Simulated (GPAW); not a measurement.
# Match the bands to the compounds

CuCl and CuI in one structure type (F4̄3m), both calculated in GPAW with the PBE functional. They differ in one element alone, Cl and I, which stand in one column of the periodic table. Each panel has its zero at its own valence-band top.

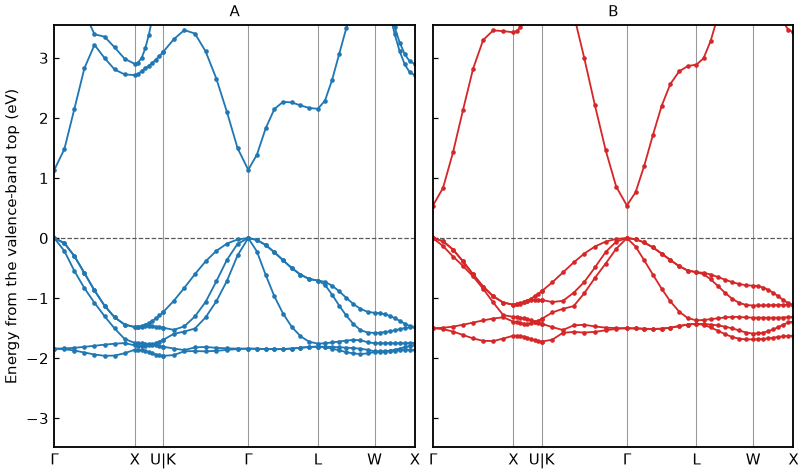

**Which panel shows which compound? The gap rises down the column in these runs.**

A is CuI and B is CuCl.

| compound | a (Å) | gap on the path (eV) | kind | valence top | conduction bottom |
| --- | --- | --- | --- | --- | --- |
| CuCl | 5.41 | 0.54 | direct | Γ | Γ |
| CuI | 6.06 | 1.14 | direct | Γ | Γ |

Both gaps are direct on this path. Spin–orbit coupling is left out, which matters most for the heaviest of them.

Wall times in the study that this comes from, which may hold more runs than are used here (GPAW, PBE, 2 atoms, cutoff 600 eV), on shared hosts:

| run | formula | k-mesh | hardware | wall time |
| --- | --- | --- | --- | --- |
| SCF | CuCl | 8×8×8 | 8 MPI ranks of Intel Xeon Platinum 8488C (Sapphire Rapids) | 6.8 s |
| bands | CuCl | – | 8 MPI ranks of Intel Xeon Platinum 8488C (Sapphire Rapids) | 5.9 s |
| SCF | CuI | 6×6×6 | 8 MPI ranks of Arm Neoverse V2 | 3.7 s |
| bands | CuI | – | 8 MPI ranks of Arm Neoverse V2 | 5.5 s |

Each time is that of one step. Some steps read the files of earlier runs, which need not all be listed here.
